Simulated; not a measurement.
**Predicting a coupling of CrI2 monolayer from a short series in in-plane strain**

One exchange coupling of CrI2 monolayer was computed for several values of in-plane strain. Fit a simple law to all rows but one, and predict the row left out.

Calculated with an electronic-structure code; PBEsol with U = 3.5 eV on Cr d; plane-wave spin-polarised DFT, collinear, PAW, exchange couplings from one run's states; PAW set soft_1.

## Step 1: The starting structure

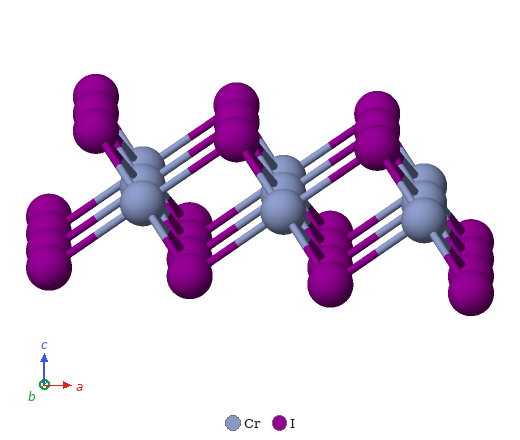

The starting structure, seen nearly edge on (chromium light blue, iodine purple). 3×3×1 cells are drawn. Bonds to atoms that aren't drawn are left out. Some periodic images of atoms are drawn too.

The cell holds 3 atoms: 1 Cr and 2 I. Its edges and angles: a = 4.101 Å, b = 4.101 Å, c = 18.259 Å, α = 90.0°, β = 90.0°, γ = 120.0°. It derives from CrI2. one layer cut from the bulk crystal, unrelaxed, 15 A of vacuum. Vacuum lies along c.

## Step 2: The reference run

Input file input.yaml:

```yaml
crystal:
  lattice:
    - [4.101192, 0.0, 0.0]
    - [-2.050596, 3.551736, 0.0]
    - [0.0, 0.0, 18.25888]
  atoms:
    - { symbol: Cr, position: [0.666667, 0.333333, 0.500291], spin: 3.9 }
    - { symbol: I, position: [0.0, 0.0, 0.410759] }
    - { symbol: I, position: [0.333333, 0.666667, 0.589241] }
magnetization:
  spin_polarized: true
kpoints:
  mp_grid: { grid: [6, 6, 1] }
  band_path:
    path:
      - [0.0, 0.0, 0.0]
      - [0.5000000242, -3.22e-08, 0.0]
      - [0.3333333494, 0.333333285, 0.0]
      - [0.0, 0.0, 0.0]
    npoints: 11
hamiltonian:
  xc: pbesol
  hubbard:
    sites: [{ species: Cr, l: d, u_eff: 3.5, starting_ns: occupation_matrices }]
    projectors: ortho-atomic
  pseudopotentials: { kind: paw, paw: { folder: soft_1 }, xc_functional: pbe }
scf:
  occupations: { method: fermi_dirac, width: 0.05 }
  lower_state_search: "off"
output:
  write_bands: true
  eigenstates:
    nscf_kmesh: { grid: [10, 10, 1] }
    top_band: c48
    exchange_couplings: { magnetic: [{ species: Cr }] }
checkpoint:
  read: ground.run
```

The run is started by

```console
> dft run input.yaml --threads 4 --pin off --max-ram 8192MiB --backend cpu --events-out ev --progress --plain --runs-dir out
```

Numbers of over 12 decimals in the logs are rounded to 6 here.

Log:

```text
[...]
k-point 1 ↑: bands = [... 20 lower, -3.3373, -3.1781, -2.2763, -2.0888, -1.8746, -1.0583, 0.0724, 3.4883, ... 4 higher]
  k-point 2 ↑: bands = [... 20 lower, -3.4951, -3.4454, -2.9933, -2.4463, -2.3513, -0.9404, 0.0291, 2.8709, ... 4 higher]
  k-point 12 ↓: bands = [... 20 lower, -2.8511, -2.6191, 2.9297, 3.1716, 3.3507, 3.6156, 3.7685, 4.2290, ... 4 higher]
Occupation matrices written to <dir>
[key lines of the parts left out:]
SCF converged after 14 iterations
Magnetization: 4.0000 μB (26.0000 up, 22.0000 down)
Free energy (F): -18213.238994 eV
Fermi energy:    -0.391895 eV
```

The job ended after 58 s (4 threads of Intel Xeon Platinum 8488C (Sapphire Rapids), shared host; peak memory 2.1 GiB).

The state is ferromagnetic, the couplings are taken by the formula for constrained moments, and E = −Σ J_ij e_i·e_j over ordered pairs of unit vectors. The series follows the Cr–Cr pairs at 4.10 Å that are the strongest in this run (other pairs at that distance have 0.103 to 0.103 meV and are not followed). The other runs scale the plane of the sheet and the atoms with it by 1 + ε, without relaxing, and converge the same order anew.

## Step 3: The series

| strain ε (%) | J (meV) | mean-field temperature (K) | largest moment (μB) | cheapest rotation on the mesh | gap |
| --- | --- | --- | --- | --- | --- |
| -4 | 1.606 | 182 | 3.81 | not negative | none |
| -2 | 2.188 | 158 | 3.83 | not negative | none |
| -1 | ? | ? | ? | ? | ? |
| 0 | 2.606 | 151 | 3.87 | not negative | open |
| +1 | 2.764 | 150 | 3.88 | not negative | open |
| +2 | 2.897 | 149 | 3.90 | not negative | open |
| +4 | 3.079 | 148 | 3.93 | not negative | open |

The cheapest rotation is the lowest energy of a small turn of the moments; a negative one marks a state that is not the lowest by its couplings. Wanted: J at strain ε = -1 %.

## Step 4: The fit

J is a net of several terms, and no law is assured; as a first guess try a power of the distance, |J| ∝ d^(−n), a straight line of ln|J| against ln(1 + ε): ln|J| = a + b ln(1 + ε), with n = −b.

| x = ln(1 + ε) | y = ln\|J\| | x − x̄ | y − ȳ | fit |
| --- | --- | --- | --- | --- |
| -0.04082 | 0.4737 | -0.0421 | -0.430 | 0.5640 |
| -0.02020 | 0.7830 | -0.0215 | -0.120 | 0.7300 |
| 0 | 0.9578 | -0.00132 | 0.0546 | 0.8926 |
| 0.009950 | 1.017 | 0.00863 | 0.113 | 0.9727 |
| 0.01980 | 1.064 | 0.0185 | 0.160 | 1.052 |
| 0.03922 | 1.125 | 0.0379 | 0.221 | 1.208 |

With x̄ = 0.001325 and ȳ = 0.9033, least squares gives b = Σ(x − x̄)(y − ȳ)/Σ(x − x̄)² = 8.049 and a = ȳ − b x̄ = 0.8926. At x = -0.01005 the line gives y = 0.8117, so J = 2.25 meV.

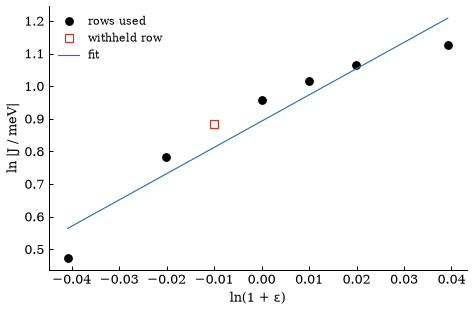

The straight-line fit, with the withheld run beside it.

## Step 5: Results

| Item | Value |
| --- | --- |
| J predicted by the fit | 2.25 meV |
| J of the withheld run | 2.42 meV |
| mean-field temperature of the withheld run | 154 K |
| largest moment of the withheld run | 3.85 μB |
| its cheapest rotation and gap | not negative, none |

What this shows: The fit predicts 2.25 meV, and the withheld run gave 2.42 meV: a miss of 6.9 %. The line holds the rows used within 10 % of J, so the simple law is only rough over this range. No exponent is read from so poor a fit. In 7 of the 7 runs the program gave no Tyablikov temperature (low dimensional).

Caveats: Computed site moments are counted inside spheres whose size follows the cell. Atoms were strained with the cell and not relaxed. Temperatures are mean-field values for classical spins, which lie above the model's own transition. Against total energies, these couplings put the other orders at 22 meV («antiferro q=(0,1/2,0) +−», self-consistent 24) a magnetic atom above «ferro +» (free energies at a smearing of 0.05 eV; pairs out to 7.1 Å, the last 1 Å of which moves the sums by up to 1.6 meV; q in fractions of the reciprocal vectors of the smallest cell). The program's own search for lower states was off in the run that this rests on.

[Logs and program files are shortened in this print: banners, set-up blocks, solver, clock and traceback lines can be left out without a mark of their own.]

[Logs are printed without paths, hosts, clocks, repeated set-up lines and the standing remarks that a program may print on its own settings, such as how far it seeks lower states.]

[Hosts, paths, dates, database ids (printed as entryN), source tags and the programs' standing remarks are cut or masked in the printed files.]

[Where a cell is said to come from a database of computed structures, the database is the Materials Project.]
